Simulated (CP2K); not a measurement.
Input

```
&GLOBAL
  PROJECT al_scf
  RUN_TYPE ENERGY_FORCE
  PRINT_LEVEL LOW
&END GLOBAL
&FORCE_EVAL
  METHOD QS
  STRESS_TENSOR ANALYTICAL
  &DFT
    BASIS_SET_FILE_NAME BASIS_MOLOPT_UZH
    POTENTIAL_FILE_NAME GTH_POTENTIALS
    &MGRID
      CUTOFF 450
      REL_CUTOFF 60
      NGRIDS 4
    &END MGRID
    &QS
      METHOD GPW
      EPS_DEFAULT 1.0E-10
    &END QS
    &KPOINTS
      SCHEME MONKHORST-PACK 11 11 11
      GAMMA_CENTERED T
      SYMMETRY T
      SYMMETRY_BACKEND SPGLIB
    &END KPOINTS
    &SCF
      SCF_GUESS ATOMIC
      EPS_SCF 1.0E-6
      MAX_SCF 100
      ADDED_MOS 8
      CHOLESKY OFF
      EPS_EIGVAL 1.0E-7
      &DIAGONALIZATION ON
        ALGORITHM STANDARD
      &END DIAGONALIZATION
      &MIXING ON
        METHOD BROYDEN_MIXING
        ALPHA 0.4
        BETA 1.5
        NBUFFER 8
      &END MIXING
      &SMEAR ON
        METHOD FERMI_DIRAC
        ELECTRONIC_TEMPERATURE [K] 580.226
      &END SMEAR
    &END SCF
    &XC
      &XC_FUNCTIONAL
        &GGA_X_B88
        &END GGA_X_B88
        &GGA_C_LYP
        &END GGA_C_LYP
      &END XC_FUNCTIONAL
      &VDW_POTENTIAL
        POTENTIAL_TYPE PAIR_POTENTIAL
        &PAIR_POTENTIAL
          TYPE DFTD3
          REFERENCE_FUNCTIONAL BLYP
          PARAMETER_FILE_NAME dftd3.dat
          R_CUTOFF 20
        &END PAIR_POTENTIAL
      &END VDW_POTENTIAL
    &END XC
    &PRINT
      &KPOINTS ON
      &END KPOINTS
      &MULLIKEN ON
      &END MULLIKEN
      &MO ON
        ENERGIES T
        OCCUPATION_NUMBERS T
        &EACH
          QS_SCF 0
        &END EACH
        ADD_LAST NUMERIC
      &END MO
      &E_DENSITY_CUBE ON
        STRIDE 1
      &END E_DENSITY_CUBE
      &V_HARTREE_CUBE ON
        STRIDE 1
      &END V_HARTREE_CUBE
      &ELF_CUBE ON
        STRIDE 1
      &END ELF_CUBE
    &END PRINT
  &END DFT
  &SUBSYS
    &CELL
      A 2.8635066922 0.0000000000 0.0000000000
      B 1.4317533461 2.4798695393 0.0000000000
      C 1.4317533461 0.8266231798 2.3380434236
      PERIODIC XYZ
    &END CELL
    &COORD
      SCALED
      Al  0.0000000000 0.0000000000 0.0000000000
    &END COORD
    &KIND Al
      BASIS_SET TZVP-MOLOPT-PBE-GTH-q3
      POTENTIAL GTH-BLYP-q3
    &END KIND
    &PRINT
      &ATOMIC_COORDINATES ON
      &END ATOMIC_COORDINATES
      &CELL ON
      &END CELL
      &SYMMETRY ON
      &END SYMMETRY
    &END PRINT
  &END SUBSYS
  &PRINT
    &FORCES ON
    &END FORCES
    &STRESS_TENSOR ON
    &END STRESS_TENSOR
  &END PRINT
&END FORCE_EVAL
```

Command:

```sh
OMP_NUM_THREADS=1 cp2k.psmp -i al_scf.inp -o al_scf.out
```

Below, planes, directions and counts refer to the conventional cell (a = 4.05 Å, b = 4.05 Å, c = 4.05 Å, α = 90.00°, β = 90.00°, γ = 90.00°).

Space group Fm-3m; computed pressure about −3 GPa in this cell.

Method: Kohn-Sham DFT of a periodic cell, BLYP with D3, GTH-BLYP with UZH-TZVP basis in CP2K.

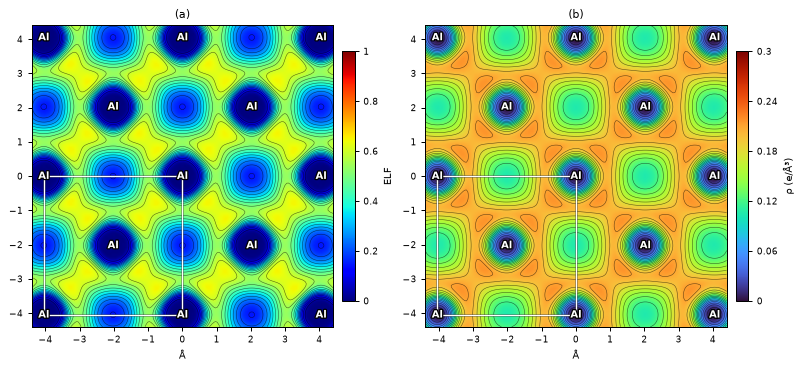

Al. (a) ELF; (b) valence electron density on the (001) plane of the conventional cell.

In a pseudopotential calculation such maps are meaningful between the atoms, not at the nuclei.

Question: Interpret the plot.

Answer: Atoms in the plane: Al.
Al–Al (2.86 Å): the density is about 0.2 e/Å³ at the midpoint; the ELF peaks at about 0.65 between the atoms.
Between the atoms the lowest density in this plane is 0.11 e/Å³.

Timing: the BLYP+D3 single point behind this took 72 s (wall time) on one thread of Intel Xeon Platinum 8488C (Sapphire Rapids). The host was shared with other jobs.
